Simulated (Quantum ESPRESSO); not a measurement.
# Infrared and Raman spectrum of BaC₂ from first principles

BaC₂, tetragonal, space group I4/mmm (No. 139), with a = 4.261 Å and c = 7.122 Å. The modes were computed with LDA in Quantum ESPRESSO, at the computed lattice constants. Each line is drawn with a width of 6 cm⁻¹, chosen for the plot; the lines are those of transverse modes, and the longitudinal ones of polar modes lie higher.

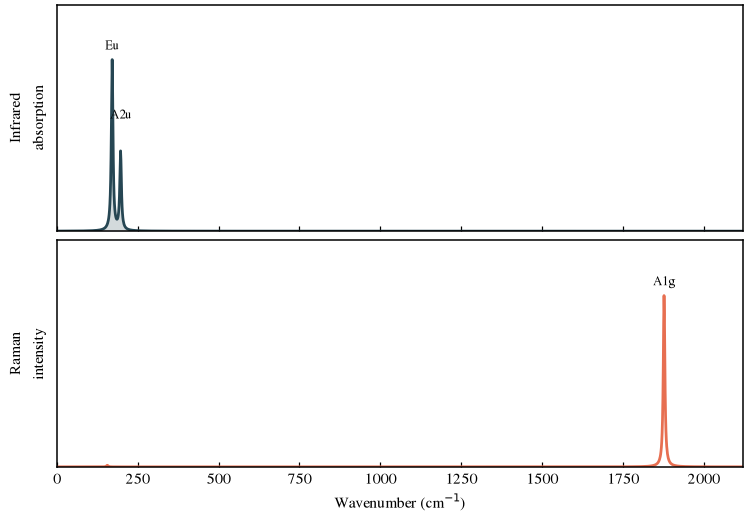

Of the 9 modes at the zone centre three are acoustic. The other 6 lie at four frequencies. In the infrared spectrum the Eu mode at 171.0 cm⁻¹ stands out. Only the A1g mode at 1877.2 cm⁻¹ shows in the Raman spectrum. No mode appears in both spectra, as must be in a crystal with inversion symmetry.

| frequency (cm⁻¹) | modes | symmetry | infrared (strongest = 100) | Raman (strongest = 100) |
| --- | --- | --- | --- | --- |
| 156.1 | 2 | Eg | 0 | 0.9 |
| 171.0 | 2 | Eu | 100 | 0 |
| 197.1 | 1 | A2u | 46 | 0 |
| 1877.2 | 1 | A1g | 0 | 100 |

Whether BaC₂ takes this structure at room conditions isn't tested here.

Measured cost of this study's runs, whether or not they are used above (LDA, BaC2, 3 atoms, k-mesh 8×8×8, cutoff 74 Ry), on shared hosts:

| program | run | hardware | wall time |
| --- | --- | --- | --- |
| Quantum ESPRESSO's pw.x | SCF | 8 MPI ranks of Arm Neoverse V1 | 18 s |
| Quantum ESPRESSO's ph.x | phonons by linear response | 8 MPI ranks of Arm Neoverse V1 | 15 min |
| Quantum ESPRESSO's dynmat.x | zone-centre modes, IR and Raman | 1 thread of Arm Neoverse V1 | 0.48 s |

Each time is that of one step. Some steps read the files of earlier runs, which need not all be listed here.

[This study's Quantum ESPRESSO runs used a patched development version (8.0dev).]
